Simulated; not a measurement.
# Charge state +2 of C_Si (site 1) in SiC (P6_3mc)

Aim: the structure, spin and electronic states of C_Si (site 1) in SiC (P6_3mc) with charge +2. The model is a cell of 108 host atoms with 1 Si taken out and 1 C put in.

Main program and level: unnamed code; plane-wave PAW DFT, r2SCAN; relaxation and single points of a defect supercell at fixed charge in a uniform background.

## 1. Set-up

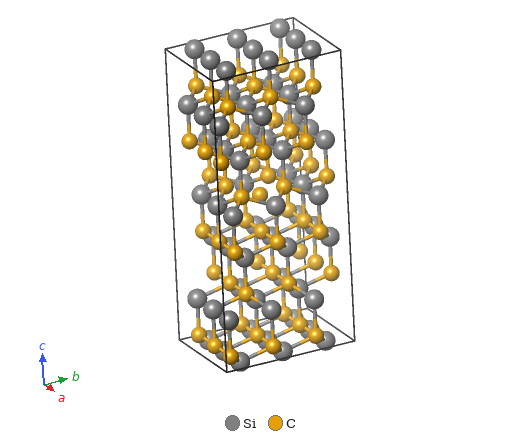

Start, viewed from a free direction; silicon grey, carbon orange. Some periodic images of atoms are drawn too.

The cell holds 108 atoms: 53 Si and 55 C. Its edges and angles: a = 9.236 Å, b = 9.236 Å, c = 15.108 Å, α = 90.0°, β = 90.0°, γ = 120.0°. It derives from SiC (space group P6_3mc). Nearest the centre at fractional (0.667, 0.667, 0.500): C101 at 0.00 Å, C71 at 1.89 Å, C107 at 1.89 Å, C59 at 1.89 Å, C104 at 1.89 Å, Si77 at 3.08 Å, Si53 at 3.08 Å, Si5 at 3.08 Å. The cell carries charge +2.

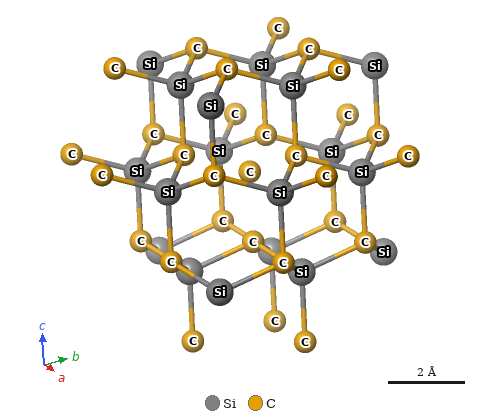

The atoms within 5 Å of the centre.

Screening for the image-charge correction: ε∞ = (7.09, 7.09, 7.35), ε0 = (10.43, 10.43, 10.95), computed on the host (DFPT, PBEsol, on the r2SCAN cell), and a cell off the functional's own equilibrium shifts the ionic part.

The cell's shortest repeat is 9.2 Å.

The total moment is held at 2 μB.

## 2. Relaxing the atoms, r2SCAN

Each atom starts 0.05 Å or so off its site in a random direction: a symmetric start keeps its symmetry, and would miss off-centre moves and Jahn–Teller distortions. Forces are taken at one point at (¼, ¼, ¼). The cell holds 2 electrons fewer than the neutral one, with a uniform background that keeps it neutral on the whole. The moment is locked at 2 μB to get this spin state; other moments, where tried, are runs of their own.

qp2_M2.relax/input.yaml reads:

```yaml
crystal:
  lattice:
    - [3.07866498, 0.0, 0.0]
    - [-1.53933249, 2.66620208, 0.0]
    - [0.0, 0.0, 15.1078644]
  atoms:
    - { symbol: Si, position: [0.33333333, 0.66666667, 0.8329854] }
    - { symbol: Si, position: [0.66666667, 0.33333333, 0.3329854] }
    - { symbol: Si, position: [0.66666667, 0.33333333, 0.66650102] }
    - { symbol: Si, position: [0.33333333, 0.66666667, 0.16650102] }
    - { symbol: Si, position: [0.0, 0.0, 0.49972248] }
    - { symbol: Si, position: [0.0, 0.0, 0.99972248] }
    - { symbol: C, position: [0.0, 0.0, 0.87436694] }
    - { symbol: C, position: [0.0, 0.0, 0.37436694] }
    - { symbol: C, position: [0.33333333, 0.66666667, 0.70799668] }
    - { symbol: C, position: [0.66666667, 0.33333333, 0.20799668] }
    - { symbol: C, position: [0.66666667, 0.33333333, 0.54152848] }
    - { symbol: C, position: [0.33333333, 0.66666667, 0.04152848] }
  supercell: [3, 3, 1]
  defects: [{ substitution: { at: 100, symbol: C } }]
total_charge: 2
basis:
  ecutwfc: 500
  xc_grid: 2
hamiltonian:
  xc: r2scan
  pseudopotentials: { kind: paw, paw: { folder: soft_1 } }
kpoints:
  mp_grid: { grid: [1, 1, 1], shift: [0.25, 0.25, 0.25] }
magnetization:
  spin_polarized: true
  initial_magnetization: 2
  spin_locking: { lock_magnetization: hard }
scf:
  occupations: { method: fixed }
  max_iter: 60
output:
  forces: true
  charged_corrections:
    epsilon: [7.09, 7.09, 7.35]
    static_epsilon: [10.43, 10.43, 10.95]
relax:
  f_tol: 0.02
  max_steps: 80
  random_displacement: { amplitude: 0.05, seed: 2840 }
checkpoint:
  write: "../qp2_M2.relax.run"
  compress: false
  write_wavefunctions: true
  write_every: 100000
```

The run is started by

```
dft run input.yaml --threads 4 --pin off --max-ram 15073MiB --backend cpu --events-out ev --progress --plain --runs-dir out
```

Numbers of over 12 decimals in the logs are rounded to 6 here.

Log:

```text
[... repeated set-up lines and file paths are left out, and long positions are rounded to six places ...]
Warning: This run holds its total moment fixed (magnetization.spin_locking.lock_magnetization: hard) and mixes its density by anderson or broyden (scf.mixing.algorithm, typed or taken by auto). [...]
Engine: dft, aarch64-unknown-linux-gnu
Pseudopotentials: kind: paw
Pseudopotential: Si, paw, valence charge 4, recommended cutoff 500 eV (meta_gga), soft_1/Si.paw
Pseudopotential: C, paw, valence charge 4, recommended cutoff 500 eV (meta_gga), soft_1/C.paw
Functional definition: r2SCAN
  parameter k0 = 0.174
  parameter k1 = 0.065
  parameter a1 = 4.9479
  exchange = r2scan_x(k0 = k0, k1 = k1, a1 = a1)
  correlation = r2scan_c
Crystal: 108 atoms, lattice volume = 1116.095 Å³
Basis set: ecut = 500 eV, 28399 PW (Γ), exchange–correlation on 144×144×240 points (8 copies of the dense FFT grid, shifted against one another)
Bands: 324, of which v1, the nominal top of the filled ones, is band 215 counted from 1 (214 counted from 0)
Symmetry: 1 space group operations
k-points: 1
Non-local potential: Si, projectors of the file, l = 0: 2, l = 1: 2, l = 2: 1
Non-local potential: C, projectors of the file, l = 0: 2, l = 1: 2, l = 2: 1
PAW form: soft (Blöchl's): semilocal exchange-correlation on the pseudo side does not see the compensation charge
PAW frozen core: Si, regenerated for the run's functional (the file was generated under x = pbe(κ = 0.804, μ = 0.219515), c = pbe(β = 0.066725))
PAW frozen core: C, regenerated for the run's functional (the file was generated under x = pbe(κ = 0.804, μ = 0.219515), c = pbe(β = 0.066725))
PAW one-centre angular grid: Si, 302 points (default); XC on 160 Gauss nodes
PAW one-centre angular grid: C, 302 points (default); XC on 219 of its mesh's 2255 points in the sphere
Initial density: superposition of atomic densities (chi_scale 0.1, normalization cell)
Starting moments: Σ|m| = 2 μB on 108 of 108 sites
Initial wavefunctions: pseudopotential atomic-orbital guess
Functional: x = r2scan, c = r2scan; τ floored in thin density (d = 2e-4 eV/Å³)
SCF iter   1: F=—  HF=-47830.944353 eV  |F-HF|=—  |Δ(HF+E_count)|=         —  Δρ=7.25e-2 (↑7.25e-2 ↓7.14e-2)  dr2=2.88e2  dr2_τ=7.27e0  dr2_m=6.95e-2  M=2.000 μB ∫|m|=2.005 μB  β_m=1.20  ethr=3.10e-3  ⟨swp⟩=5.0  Hψ=2222  notcnv=0  defer=206
preconditioner: auto → Resta (q_TF=auto, 2.327 Å⁻¹)  ε∞=3.9  [insulator: Δε(μ)=0.195 eV  Ē_g=13.619 eV  n_scr=244 (ndim 8)  ℏωp=23.0 eV  f_vac=0.000  ε∞_Penn≈3.9]
spin=Collinear: Resta preconditioning applied to the charge; magnetization (m = ρ↑ − ρ↓) channel mixes plain (no charge-response kernel on spin).
SCF iter   2: F=—  HF=-47774.208730 eV  |F-HF|=—  |Δ(HF+E_count)|=    5.67e1  Δρ=4.18e-2 (↑4.18e-2 ↓4.13e-2)  dr2=9.16e1  dr2_τ=4.09e-1  dr2_m=3.70e-2  M=2.000 μB ∫|m|=2.257 μB  β_m=1.20  ethr=3.10e-3  ⟨swp⟩=3.0  Hψ=1105  notcnv=0  defer=213  κ⁻¹=1.0e0(r=1)
SCF iter   3: F=—  HF=-47757.438815 eV  |F-HF|=—  |Δ(HF+E_count)|=    1.68e1  Δρ=1.64e-2 (↑1.64e-2 ↓1.64e-2)  dr2=9.15e0  dr2_τ=3.79e-2  dr2_m=2.18e-2  M=2.000 μB ∫|m|=2.426 μB  β_m=1.20  ethr=3.10e-3  ⟨swp⟩=3.0  Hψ=1101  notcnv=0  defer=211  κ⁻¹=7.1e-2(r=2)
SCF iter   4: F=—  HF=-47758.145571 eV  |F-HF|=—  |Δ(HF+E_count)|=   7.07e-1  Δρ=1.03e-2 (↑1.03e-2 ↓1.03e-2)  dr2=2.85e0  dr2_τ=1.56e-2  dr2_m=3.51e-3  M=2.000 μB ∫|m|=2.346 μB  β_m=1.20  ethr=2.13e-3  ⟨swp⟩=3.0  Hψ=876  notcnv=0  defer=214  κ⁻¹=9.1e-3(r=3)
SCF iter   5: F=—  HF=-47758.463335 eV  |F-HF|=—  |Δ(HF+E_count)|=   3.18e-1  Δρ=5.47e-3 (↑5.44e-3 ↓5.47e-3)  dr2=7.85e-1  dr2_τ=5.43e-3  dr2_m=3.20e-3  M=2.000 μB ∫|m|=2.282 μB  β_m=1.20  ethr=6.62e-4  ⟨swp⟩=1.5  Hψ=446  notcnv=0  defer=214  κ⁻¹=5.2e-3(r=4)
SCF iter   6: F=—  HF=-47758.614896 eV  |F-HF|=—  |Δ(HF+E_count)|=   1.52e-1  Δρ=1.31e-3 (↑1.13e-3 ↓1.31e-3)  dr2=1.30e-1  dr2_τ=5.90e-4  dr2_m=8.97e-4  M=2.000 μB ∫|m|=2.267 μB  β_m=1.20  ethr=1.83e-4  ⟨swp⟩=3.0  Hψ=878  notcnv=0  defer=214  κ⁻¹=2.3e-4(r=5)
SCF iter   7: F=—  HF=-47758.619211 eV  |F-HF|=—  |Δ(HF+E_count)|=   4.32e-3  Δρ=7.97e-4 (↑5.57e-4 ↓7.97e-4)  dr2=5.51e-2  dr2_τ=2.31e-4  dr2_m=8.05e-4  M=2.000 μB ∫|m|=2.273 μB  β_m=1.20  ethr=3.01e-5  ⟨swp⟩=2.5  Hψ=661  notcnv=0  defer=214  κ⁻¹=9.3e-5(r=6)
SCF iter   8: F=—  HF=-47758.617650 eV  |F-HF|=—  |Δ(HF+E_count)|=   1.56e-3  Δρ=4.25e-4 (↑4.25e-4 ↓4.24e-4)  dr2=5.30e-3  dr2_τ=3.47e-5  dr2_m=2.95e-5  M=2.000 μB ∫|m|=2.274 μB  β_m=1.20  ethr=1.28e-5  ⟨swp⟩=2.5  Hψ=570  notcnv=0  defer=214  κ⁻¹=2.2e-5(r=7)
SCF iter   9: F=—  HF=-47758.618201 eV  |F-HF|=—  |Δ(HF+E_count)|=   5.50e-4  Δρ=2.45e-4 (↑2.43e-4 ↓2.45e-4)  dr2=1.77e-3  dr2_τ=1.12e-5  dr2_m=8.24e-6  M=2.000 μB ∫|m|=2.276 μB  β_m=1.20  ethr=1.23e-6  ⟨swp⟩=2.0  Hψ=835  notcnv=0  defer=214  κ⁻¹=2.8e-6(r=8)
SCF iter  10: F=—  HF=-47758.618749 eV  |F-HF|=—  |Δ(HF+E_count)|=   5.49e-4  Δρ=7.75e-5 (↑7.67e-5 ↓7.75e-5)  dr2=1.80e-4  dr2_τ=2.26e-6  dr2_m=4.53e-6  M=2.000 μB ∫|m|=2.273 μB  β_m=1.20  ethr=4.12e-7  ⟨swp⟩=2.0  Hψ=761  notcnv=0  defer=214  κ⁻¹=2.3e-6(r=8)
SCF iter  11: F=—  HF=-47758.618851 eV  |F-HF|=—  |Δ(HF+E_count)|=   1.01e-4  Δρ=2.28e-5 (↑2.28e-5 ↓2.28e-5)  dr2=2.23e-5  dr2_τ=1.29e-7  dr2_m=4.48e-7  M=2.000 μB ∫|m|=2.273 μB  β_m=1.20  ethr=4.19e-8  ⟨swp⟩=2.5  Hψ=960  notcnv=0  defer=214  κ⁻¹=4.1e-6(r=8)
SCF iter  12: F=—  HF=-47758.618848 eV  |F-HF|=—  |Δ(HF+E_count)|=   2.19e-6  Δρ=1.25e-5 (↑1.25e-5 ↓1.25e-5)  dr2=5.05e-6  dr2_τ=3.34e-8  dr2_m=4.49e-8  M=2.000 μB ∫|m|=2.274 μB  β_m=1.20  ethr=2.33e-9  ⟨swp⟩=3.5  Hψ=1515  notcnv=0  κ⁻¹=6.2e-6(r=8)
SCF iter  13: F=-47758.618847 eV  HF=-47758.618847 eV  |F-HF|=3.82e-7  |Δ(HF+E_count)|=   1.16e-6  Δρ=7.40e-6 (↑7.35e-6 ↓7.40e-6)  dr2=1.70e-6  dr2_τ=1.21e-8  dr2_m=1.58e-8  M=2.000 μB ∫|m|=2.274 μB  ethr=1.17e-9  ⟨swp⟩=3.0  Hψ=1375  notcnv=0
SCF 1 converged in 13 iterations: F = -47758.618847 eV  dr2 = 1.70e-6
  greatest PAW one-centre occupation: 0.669 electrons in one spin orbital (limit 2), on the C atom at site 67 (counted from 0), in its partial waves of l = 0
relax step   1: F+E_penalty+E_count = -47758.61884681 eV  Δ(F+E_penalty+E_count) = +0.000e0 eV  max|allowed force component| = 2.390e0 eV/Å  Δτ_max = 0.0000 Å  (13 SCF iters, dr2 threshold 1.00e-5 eV, accepted)
[... the SCF cycles and remarks between the steps are left out from here to the last step ...]
relax step   2: F+E_penalty+E_count = -47761.88221399 eV  Δ(F+E_penalty+E_count) = -3.263e0 eV  max|allowed force component| = 1.446e0 eV/Å  Δτ_max = 0.1534 Å  (9 SCF iters, dr2 threshold 1.00e-4 eV, accepted)
relax step   3: F+E_penalty+E_count = -47762.90400414 eV  Δ(F+E_penalty+E_count) = -1.022e0 eV  max|allowed force component| = 1.580e-1 eV/Å  Δτ_max = 0.0993 Å  (7 SCF iters, dr2 threshold 1.00e-4 eV, accepted)
relax step   4: F+E_penalty+E_count = -47762.91186826 eV  Δ(F+E_penalty+E_count) = -7.864e-3 eV  max|allowed force component| = 8.103e-2 eV/Å  Δτ_max = 0.0161 Å  (8 SCF iters, dr2 threshold 1.56e-6 eV, accepted)
relax step   5: F+E_penalty+E_count = -47762.91269580 eV  Δ(F+E_penalty+E_count) = -8.275e-4 eV  max|allowed force component| = 2.248e-2 eV/Å  Δτ_max = 0.0049 Å  (7 SCF iters, dr2 threshold 4.10e-7 eV, accepted)
SCF iter   1: F=—  HF=-47762.913203 eV  |F-HF|=—  |Δ(HF+E_count)|=         —  Δρ=2.53e-5 (↑2.18e-5 ↓2.53e-5)  dr2=2.67e-5  dr2_τ=6.11e-6  dr2_m=3.00e-7  M=2.000 μB ∫|m|=2.282 μB  β_m=1.20  ethr=5.52e-8  ⟨swp⟩=4.0  Hψ=1226  notcnv=0  defer=214
SCF iter   2: F=—  HF=-47762.912760 eV  |F-HF|=—  |Δ(HF+E_count)|=   4.42e-4  Δρ=1.66e-5 (↑1.65e-5 ↓1.66e-5)  dr2=1.21e-5  dr2_τ=1.75e-8  dr2_m=1.05e-8  M=2.000 μB ∫|m|=2.282 μB  β_m=1.20  ethr=6.21e-9  ⟨swp⟩=2.0  Hψ=772  notcnv=0  defer=206  κ⁻¹=1.0e0(r=1)
SCF iter   3: F=—  HF=-47762.912758 eV  |F-HF|=—  |Δ(HF+E_count)|=   2.26e-6  Δρ=8.51e-6 (↑8.51e-6 ↓8.36e-6)  dr2=2.97e-6  dr2_τ=6.33e-9  dr2_m=5.25e-9  M=2.000 μB ∫|m|=2.282 μB  β_m=1.20  ethr=2.82e-9  ⟨swp⟩=2.0  Hψ=762  notcnv=0  defer=206  κ⁻¹=2.0e-1(r=2)
SCF iter   4: F=—  HF=-47762.912757 eV  |F-HF|=—  |Δ(HF+E_count)|=   4.11e-7  Δρ=3.49e-6 (↑3.46e-6 ↓3.49e-6)  dr2=4.37e-7  dr2_τ=2.13e-9  dr2_m=2.19e-9  M=2.000 μB ∫|m|=2.282 μB  β_m=1.20  ethr=6.92e-10  ⟨swp⟩=2.0  Hψ=818  notcnv=0  defer=206  κ⁻¹=5.3e-2(r=3)
SCF iter   5: F=-47762.912757 eV  HF=-47762.912757 eV  |F-HF|=1.06e-8  |Δ(HF+E_count)|=   1.32e-8  Δρ=1.56e-6 (↑1.52e-6 ↓1.56e-6)  dr2=9.72e-8  dr2_τ=3.46e-10  dr2_m=2.61e-10  M=2.000 μB ∫|m|=2.282 μB  ethr=2.33e-11  ⟨swp⟩=2.0  Hψ=1850  notcnv=0
SCF 6 converged in 5 iterations: F = -47762.912757 eV  dr2 = 9.72e-8
relax step   6: F+E_penalty+E_count = -47762.91275739 eV  Δ(F+E_penalty+E_count) = -6.159e-5 eV  max|allowed force component| = 9.217e-3 eV/Å  Δτ_max = 0.0009 Å  (5 SCF iters, accepted)
NSCF: frozen V_eff on 1 k-points
the band table was solved once a step of the walk had ended and its energy, with any forces and stress, was formed, with the checks that follow a solve (3425 applications of the Hamiltonian). They found nothing against the state; [...]
iter 1 solved again at ethr=2.25e-11 eV; its pass at ethr=3.10e-3 eV (dr2=9.69e-8 eV) is discarded
SCF iter   1: F=—  HF=-47762.912757 eV  |F-HF|=—  |Δ(HF+E_count)|=         —  Δρ=1.56e-6 (↑1.52e-6 ↓1.56e-6)  dr2=9.71e-8  dr2_τ=3.46e-10  dr2_m=2.60e-10  M=2.000 μB ∫|m|=2.282 μB  β_m=1.20  ethr=2.25e-11  ⟨swp⟩=1.0  Hψ=1800  notcnv=0
SCF iter   2: F=-47762.912757 eV  HF=-47762.912757 eV  |F-HF|=8.11e-9  |Δ(HF+E_count)|=   7.68e-9  Δρ=1.17e-6 (↑1.17e-6 ↓1.17e-6)  dr2=4.44e-8  dr2_τ=1.80e-10  dr2_m=2.86e-11  M=2.000 μB ∫|m|=2.282 μB  ethr=2.25e-11  ⟨swp⟩=3.0  Hψ=1328  notcnv=0
SCF 7 converged in 2 iterations: F = -47762.912757 eV  dr2 = 4.44e-8
NSCF: frozen V_eff on 1 k-points
the band table was solved once a step of the walk had ended and its energy, with any forces and stress, was formed, with the checks that follow a solve (2088 applications of the Hamiltonian). They found nothing against the state; [...]
SCF converged after 2 iterations
Stability not checked: this state was not tested for a lower state beside it, because the mixer in use, unlike msr1, does not test its closes by its own steps (another_mixer; see scf.mixing.algorithm and scf.lower_state_search)
Magnetization: 2.0000 μB (216.0000 up, 214.0000 down)
Absolute magnetization: 2.2878 μB (∫|ρ↑−ρ↓|, with the PAW one-centre terms)
Spin contamination: 0.0018 ħ² per cell (⟨S²⟩ above its minimum at these occupations)
Per-site moments (μB) at R_I (Å): [(0.000693331, 0.777537), (0.000709607, 0.776262), (0.00101849, 0.777100), [... 105 left out ...]
Free energy (F): -47762.912757 eV
Harris-Foulkes:  -47762.912757 eV  (|F-HF|=8.11e-9)
Internal energy: -47762.912757 eV  (E = F + TS)
E sigma→0 (E₀):  -47762.912757 eV
Fermi energy:    9.008798 (↑ 9.021754, ↓ 8.844574) eV
--- Per-component energies (eV) ---
  E_band       = 1310.665754
  E_kinetic    = 7178.787032
  E_local      = -5216.723444  (includes V_loc(G=0)·N_el)
  E_nonlocal   = 2372.508983
  E_hartree    = 1755.334830
  E_xc         = -5435.801693
  E_vxc        = -6324.993526  (∫ρ·V_xc dr)
  E_paw        = -33052.095069  (= ΣΔE_a)
  E_vpaw       = -504.804042  (= ΣTr[D̂ρ^β])
  E_aug_tail   = 0.000793  (compensation charges beyond the density's cutoff)
  E_vtau       = 295.220394  (kinetic-family band-sum trace: ∫τ·v_τ [+ j·A + Jᵃ·Aᵃ] dr)
  E_ewald      = -15359.510672
  E_core_change = -5.413518  (= ΣΔE_core)
  E_smearing   = -0.000000  (= −TS)
  E_closure    = -0.000000  (closes the sum)
  E_deformation_potential = 35.931450  (in the stress; not in F)
  Σ components = -47762.912757   (vs F -47762.912757, Δ=0.00e0)
--- Forces (eV/Å), atoms counted from 1 ---
  atom   1  Si    -0.00009335     0.00051864     0.00006041
  atom   2  Si    -0.00004946    -0.00009504    -0.00039994
  [... 2 atoms left out ...]
  atom   5  Si    -0.00032738    -0.00020073    -0.00097453
  [... 47 atoms left out ...]
  atom  53  Si    -0.00034019    -0.00062711    -0.00106116
  [... 5 atoms left out ...]
  atom  59  C     -0.00183391     0.00712397    -0.00042153
  [... 5 atoms left out ...]
  atom  65  Si     0.00374058    -0.00005819    -0.00072126
  [... 5 atoms left out ...]
  atom  71  C     -0.00925975     0.00546393     0.00395630
  [... 5 atoms left out ...]
  atom  77  Si     0.00239229    -0.00360320    -0.00136911
  [... 11 atoms left out ...]
  atom  89  Si     0.00103322    -0.00234643    -0.00125007
  [... 11 atoms left out ...]
  atom 101  C      0.00874447    -0.00813901    -0.00371772
  [... 2 atoms left out ...]
  atom 104  C      0.00054751     0.00061916     0.00542020
  [... 2 atoms left out ...]
  atom 107  C     -0.00326877    -0.00002087    -0.00046923
  [... 1 atom left out ...]
  max |Σ_I F_I| component: 5.35e-2 eV/Å
--- Charged-cell corrections in eV (Makov–Payne, q = +2.000 e, ε = [10.430, 10.430, 10.950]) ---
  F (periodic)     = -47762.912757  (uncorrected; the corrections below are reported, never added to it)
  E_corr1          = +0.666091  (monopole, q²α_M/2ε̄L, of the cell on which ε is isotropic)
  F Makov-Payne    = -47762.246667  (F + E_corr1; no measured alignment; for a localised charge, not one spread in a band: unchecked)
  no potential alignment in this run, which stands beside a crystal: run the host's input off dft write-host-input, and read the two finished runs by dft place-levels (neither reads a slab, a wire or a sheet, whose cell leaves a vacuum)
--- Band table (eV) ---
  k-point 0 ↑: bands = ["-6.7271", "-6.3522", "-6.1360", "-6.0049", [... 316 left out ...] "17.9710", "18.0003", "18.0271", "18.0614"]
  k-point 0 ↓: bands = ["-6.6917", "-6.3232", "-6.1056", "-5.9747", [... 316 left out ...] "17.9977", "18.0218", "18.0491", "18.0835"]
--- Relaxed structure (6 steps of the walk, 6 accepted, 0 SCFs on fresh bases) ---
  F+E_penalty+E_count = -47762.91275739 eV   max|allowed force component| = 9.217e-3 eV/Å
  atoms:
    - { symbol: Si, position: [0.112479, 0.221576, 0.833031] }
    - { symbol: Si, position: [0.221015, 0.112936, 0.333259] }
    [... 2 atoms left out ...]
    - { symbol: Si, position: [-0.005085, -0.001517, 0.499045] }
    [... 47 atoms left out ...]
    - { symbol: Si, position: [0.335436, 0.338956, 0.499074] }
    [... 5 atoms left out ...]
    - { symbol: C, position: [0.566948, 0.469361, 0.537198] }
    [... 5 atoms left out ...]
    - { symbol: Si, position: [0.335809, 0.665705, 0.499212] }
    [... 5 atoms left out ...]
    - { symbol: C, position: [0.566111, 0.767578, 0.537298] }
    [... 5 atoms left out ...]
    - { symbol: Si, position: [0.668013, -0.001887, 0.499206] }
    [... 11 atoms left out ...]
    - { symbol: Si, position: [0.668124, 0.338707, 0.499181] }
    [... 11 atoms left out ...]
    - { symbol: C, position: [0.666904, 0.667182, 0.499891] }
    [... 2 atoms left out ...]
    - { symbol: C, position: [0.665922, 0.667980, 0.388244] }
    [... 2 atoms left out ...]
    - { symbol: C, position: [0.864031, 0.766516, 0.537148] }
    [... 1 atom left out ...]
```

Elapsed: 6.9 min, on 4 threads of Arm Neoverse V2, shared host; peak memory 5.2 GiB.

(Continued in part 2 of 2.)

[Logs are printed without paths, hosts, clocks, repeated set-up lines and the standing remarks that a program may print on its own settings, such as how far it seeks lower states.]

[Hosts, paths, dates, database ids (printed as entryN), source tags and the programs' standing remarks are cut or masked in the printed files.]

[A defect's name tells the site on which it was built; relaxed atoms can leave that site.]

[For some hosts the program warned that the k-mesh of the response run may be too coarse for force constants and the static dielectric constant; such warnings are not shown here.]
